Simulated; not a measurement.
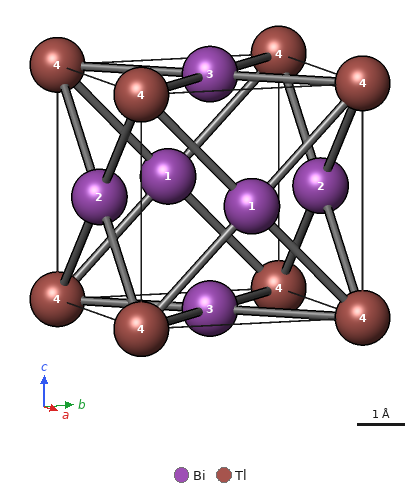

Figure 1. The structure as given in the input (ball-and-stick view of the cell of the calculation, seen slightly off an axis; atoms are numbered from 1 in the order of the input). An atom can appear more than once, as a periodic image.

**Single-point calculation of TlBi3**

TlBi3 (Pm-3m, 4 atoms in the cell), computed with DFT r2SCAN, scalar-relativistic, plane waves, PAW, no spin polarisation.

The structure derives from a Materials Project entry. It belongs to a series of runs on one base structure; here: states of the whole zone by energy, transport at constant relaxation time. Figures and captions count atoms from 1; the log counts them from 0 in places.

**Input file**
```yaml
crystal:
  lattice:
    - [5.0351443955, 0.0, 0.0]
    - [0.0, 5.0351443955, 0.0]
    - [0.0, 0.0, 5.0351443955]
  atoms:
    - { symbol: Bi, position: [0.0, 0.5, 0.5] }
    - { symbol: Bi, position: [0.5, 0.0, 0.5] }
    - { symbol: Bi, position: [0.5, 0.5, 0.0] }
    - { symbol: Tl, position: [0.0, 0.0, 0.0] }
basis:
  ecutwfc: 500
  ecutrho_ratio: 4
kpoints:
  mp_grid: { grid: [8, 8, 8] }
hamiltonian:
  xc: r2scan
scf:
  occupations: { method: gaussian, width: 0.05 }
output:
  forces: true
  stress: true
  eigenvalues: true
  states_by_energy: { minimum_broadening: 0.05 }
```

Run as:
```bash
dft run input.yaml --threads 4 --pin off --max-ram 9216MiB --backend cpu --events-out ev --progress --plain --runs-dir out
```

**What the program printed**
```
Engine: dft, x86_64-unknown-linux-gnu
Pseudopotentials: kind: paw
Pseudopotential: Bi, paw, valence charge 15, recommended cutoff 500 eV (meta_gga), Bi.paw
Pseudopotential: Tl, paw, valence charge 13, recommended cutoff 500 eV (meta_gga), Tl.paw
Functional definition: r2SCAN
  parameter k0 = 0.174
  parameter k1 = 0.065
  parameter a1 = 4.9479
  exchange = r2scan_x(k0 = k0, k1 = k1, a1 = a1)
  correlation = r2scan_c
Crystal: 4 atoms, lattice volume = 127.654 Å³
Basis set: ecut = 500 eV, 3239 PW (Γ), exchange–correlation on 160×160×160 points (64 copies of the dense FFT grid, shifted against one another)
Bands: 35, of which v1, the nominal top of the filled ones, is band 29 counted from 1 (28 counted from 0)
Symmetry: 48 space group operations
Space group: Pm-3m (ITA 221), of the structure as read, at distance tolerance 5.0e-5 Å
k-points: 35 of 512
Non-local potential: Bi, projectors of the file, l = 0: 2, l = 1: 2, l = 2: 2, l = 3: 2
Non-local potential: Tl, projectors of the file, l = 0: 2, l = 1: 2, l = 2: 2, l = 3: 1
PAW form: soft (Blöchl's): semilocal exchange-correlation on the pseudo side does not see the compensation charge
PAW frozen core: Bi, regenerated for the run's functional (the file was generated under x = pbe(κ = 0.804, μ = 0.2195149727645171), c = pbe(β = 0.06672455060314922))
PAW frozen core: Tl, regenerated for the run's functional (the file was generated under x = pbe(κ = 0.804, μ = 0.2195149727645171), c = pbe(β = 0.06672455060314922))
PAW one-centre angular grid: Bi, 590 points (default); XC on 160 Gauss nodes
PAW one-centre angular grid: Tl, 590 points (default); XC on 160 Gauss nodes
Initial density: superposition of atomic densities (neutral atoms: chi_scale 0, normalization atom), corrected by the library's trained network
Initial wavefunctions: pseudopotential atomic-orbital guess
Functional: x = r2scan, c = r2scan; τ floored in thin density (d = 2e-4 eV/Å³)
SCF iter   1: F=—  HF=-48691.173282 eV  |F-HF|=—  |Δ(HF+E_count)|=         —  Δρ=5.16e-3  dr2=3.32e-2  dr2_τ=5.17e-3  ethr=1.77e-3  ⟨swp⟩=7.5  Hψ=5195  notcnv=0  defer=1
preconditioner: auto → Resta (q_TF=auto, 2.392 Å⁻¹)  ε∞=2.8  [insulator: Δε(μ)=0.091 eV  Ē_g=18.560 eV  σ=0.050 eV  W_gap=0.63  n_scr=26 (ndim 8)  ℏωp=25.0 eV  f_vac=0.000  D(μ)=1.07/eV (n_scr^D=0)  ε∞_Penn≈2.8]
SCF iter   2: F=—  HF=-48691.183357 eV  |F-HF|=—  |Δ(HF+E_count)|=   1.01e-2  Δρ=2.08e-3  dr2=7.58e-3  dr2_τ=4.74e-4  ethr=5.73e-5  ⟨swp⟩=2.0  Hψ=2162  notcnv=0  defer=43
SCF iter   3: F=—  HF=-48691.185469 eV  |F-HF|=—  |Δ(HF+E_count)|=   2.11e-3  Δρ=6.19e-4  dr2=6.63e-4  dr2_τ=3.14e-5  ethr=1.31e-5  ⟨swp⟩=2.0  Hψ=1711  notcnv=0  defer=43
SCF iter   4: F=—  HF=-48691.185966 eV  |F-HF|=—  |Δ(HF+E_count)|=   4.97e-4  Δρ=1.55e-4  dr2=3.78e-5  dr2_τ=1.97e-6  ethr=1.14e-6  ⟨swp⟩=2.0  Hψ=1672  notcnv=0  defer=43
SCF iter   5: F=—  HF=-48691.186029 eV  |F-HF|=—  |Δ(HF+E_count)|=   6.33e-5  Δρ=3.15e-5  dr2=1.40e-6  dr2_τ=1.12e-7  ethr=6.51e-8  ⟨swp⟩=2.0  Hψ=1672  notcnv=0  defer=43
SCF iter   6: F=-48691.186030 eV  HF=-48691.186030 eV  |F-HF|=8.72e-8  |Δ(HF+E_count)|=   8.73e-7  Δρ=7.60e-6  dr2=6.79e-8  dr2_τ=2.03e-9  ethr=1.72e-10  ⟨swp⟩=9.0  Hψ=7089  notcnv=0
SCF 1 converged in 6 iterations: F = -48691.186030 eV  dr2 = 6.79e-8
  greatest PAW one-centre occupation: 0.986 electrons in one spin orbital (limit 2), on the Bi atom at site 0 (counted from 0), in its partial waves of l = 2
```

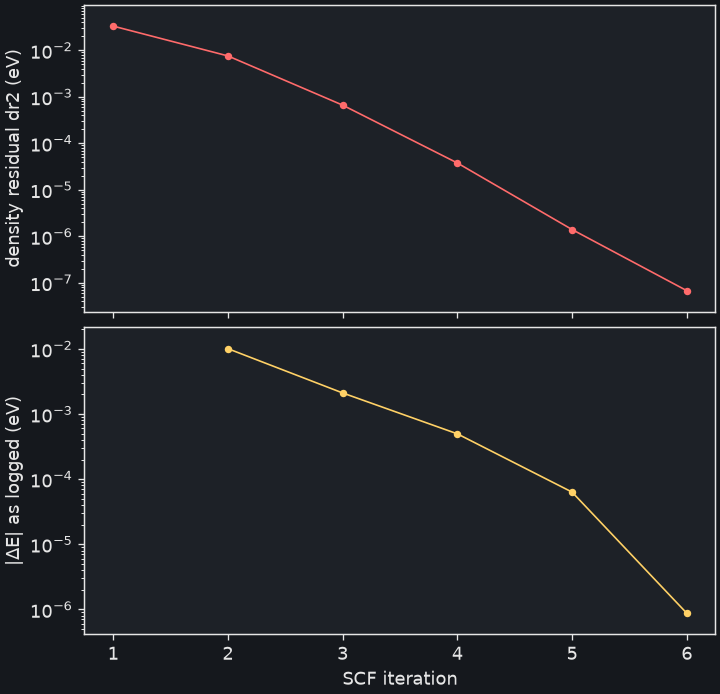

Figure 2. Convergence of the self-consistent field: density residual dr2 and size of the energy change against the SCF iteration. The residual falls at every step.

```
NSCF: frozen V_eff on 8 k-points
SCF converged after 6 iterations
Free energy (F): -48691.186030 eV
Harris-Foulkes:  -48691.186030 eV  (|F-HF|=8.72e-8)
Internal energy: -48691.184646 eV  (E = F + TS)
E sigma→0 (E₀):  -48691.185338 eV
Entropy (-TS):   -0.001385 eV (-0.346 meV/atom)
Fermi energy:    10.704220 eV
--- Per-component energies (eV) ---
  E_band       = -313.063423
  E_kinetic    = 1235.634911
  E_local      = -5218.215279  (includes V_loc(G=0)·N_el)
  E_nonlocal   = 2000.726156
  E_hartree    = 1707.219184
  E_xc         = -640.384854
  E_vxc        = -625.260624  (∫ρ·V_xc dr)
  E_paw        = -42256.597416  (= ΣΔE_a)
  E_vpaw       = -1165.149547  (= ΣTr[D̂ρ^β])
  E_aug_tail   = -0.000828  (compensation charges beyond the density's cutoff)
  E_vtau       = 44.763492  (kinetic-family band-sum trace: ∫τ·v_τ [+ j·A + Jᵃ·Aᵃ] dr)
  E_ewald      = -5523.232923
  E_core_change = 3.666403  (= ΣΔE_core)
  E_smearing   = -0.001385  (= −TS)
  E_closure    = -0.000000  (closes the sum)
  Σ components = -48691.186030   (vs F -48691.186030, Δ=0.00e0)
--- Forces (eV/Å), atoms counted from 1 ---
  atom   1  Bi     0.00000000    -0.00000000     0.00000000
  atom   2  Bi    -0.00000000    -0.00000000     0.00000000
  atom   3  Bi     0.00000000     0.00000000    -0.00000000
  atom   4  Tl    -0.00000000    -0.00000000    -0.00000000
  max |Σ_I F_I| component: 1.33e-28 eV/Å
--- Stress (GPa, compression-positive) ---
       -0.575438      -0.000000       0.000000
        0.000000      -0.575438      -0.000000
        0.000000       0.000000      -0.575438
  P = ⅓ Tr σ = -0.5754 GPa (-5.754 kbar)
--- Band table (eV; the first three rows and the last of 35) ---
  k-point 0: bands = ["-13.1335", "-13.1335", "-13.1335", "-13.1163", "-13.0517", "-13.0517", "-13.0109", "-13.0109", "-13.0109", "-12.9975", "-12.9975", "-12.9368", "-12.9238", "-12.9238", "-12.9238", "-2.7212", "-1.3358", "-1.3358", "-1.2592", "-1.2592", "-1.2592", "0.9465", "0.9465", "5.3874", "6.6716", "6.6716", "6.6716", "11.1899", "11.1899", "11.1899", "12.5347", "12.5347", "12.5347", "15.8012", "16.0154"]
  k-point 1: bands = ["-13.1326", "-13.1260", "-13.1260", "-13.1121", "-13.0513", "-13.0477", "-13.0118", "-13.0110", "-13.0110", "-13.0012", "-12.9974", "-12.9405", "-12.9318", "-12.9318", "-12.9238", "-2.6368", "-1.3347", "-1.3287", "-1.2634", "-1.2634", "-1.2592", "0.7344", "0.9430", "5.0995", "6.7877", "6.7877", "7.3289", "10.9663", "11.0181", "11.0181", "12.1176", "12.3910", "12.3910", "16.0349", "16.3564"]
  k-point 2: bands = ["-13.1304", "-13.1047", "-13.1047", "-13.1005", "-13.0502", "-13.0367", "-13.0139", "-13.0114", "-13.0113", "-13.0113", "-12.9972", "-12.9544", "-12.9544", "-12.9507", "-12.9238", "-2.3908", "-1.3345", "-1.3112", "-1.2736", "-1.2736", "-1.2592", "0.2028", "0.9343", "4.8207", "7.1265", "7.1265", "8.5697", "10.3737", "10.3737", "10.5261", "11.4398", "12.4324", "12.4324", "15.2199", "16.1049"]
  k-point 34: bands = ["-13.0848", "-13.0848", "-13.0848", "-13.0746", "-13.0746", "-13.0746", "-13.0663", "-13.0033", "-13.0033", "-13.0033", "-12.9947", "-12.9947", "-12.9367", "-12.9367", "-12.9367", "-1.4880", "-1.4880", "-1.4880", "-1.2384", "-1.2384", "-0.0293", "-0.0293", "-0.0293", "4.6273", "5.3912", "6.1096", "6.1096", "6.1096", "14.1851", "14.1851", "14.2730", "14.2730", "14.2730", "16.9162", "16.9162"]
```

**Results in brief**

- outcome: converged
- space group (tolerance 0.01 Å): Pm-3m (221)
- electrons treated: 58
- free energy: −48691.1860 eV
- Fermi energy: 10.704 eV
- gap on the k-point mesh: none (metallic)
- pressure: −0.58 GPa
- largest force (length of the vector): under 0.001 eV/Å
- hardware: 4 threads of Intel Xeon (Sapphire Rapids), 32 GiB of memory available, shared host
- wall time: 67 s (CPU time 4.3 min)
- peak memory: 1.1 GiB

**Notes**

Spin–orbit coupling is left out, which matters for Bi and Tl.
